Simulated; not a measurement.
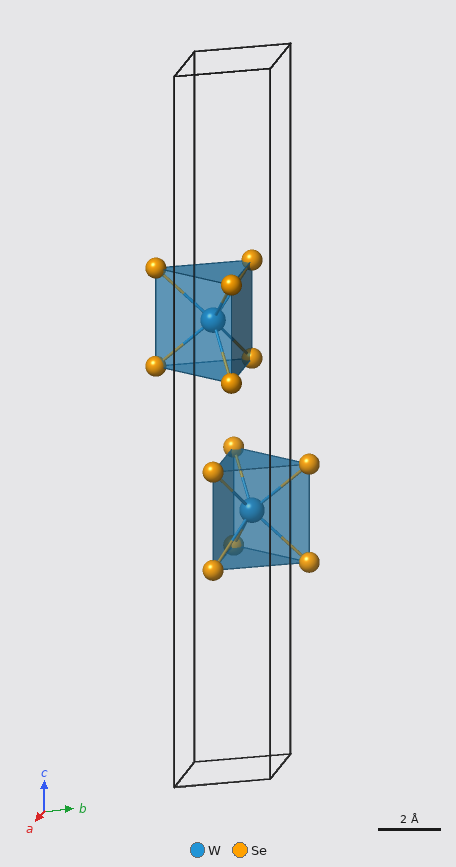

The image is a polyhedral drawing of a crystal, viewed slightly off an axis. Lines trace the edges of the simulation cell. Some neighbours outside the box are added.

Characterise what is shown.

- The material is WSe2.
- One cell contains 2 W, 4 Se, 6 atoms in all.
- The polyhedra are WSe6 trigonal prisms; they share edges.
- About every W there are six Se in a trigonal prismatic arrangement at about 2.5 Å. Se bonds to three W in a trigonal pyramidal arrangement at about 2.5 Å. Not all metal-metal contacts are counted.
- The bonds build WSe2 layers parallel to (001).

The structure was taken from a structure listed in the Materials Project. Earlier steps of the study, as a rule a relaxation of our own, may have changed the cell and positions, so they can lie some per cent off the listed ones. It was the input of a calculation with the program.

A run of the PBEsol+D3(BJ) single point behind this (6 atoms in its input) needed 2.7 s of wall time on one thread of Intel Xeon 6975P-C (Granite Rapids), with a peak memory of 0.54 GiB. The host was shared with other jobs. The program was a development build.
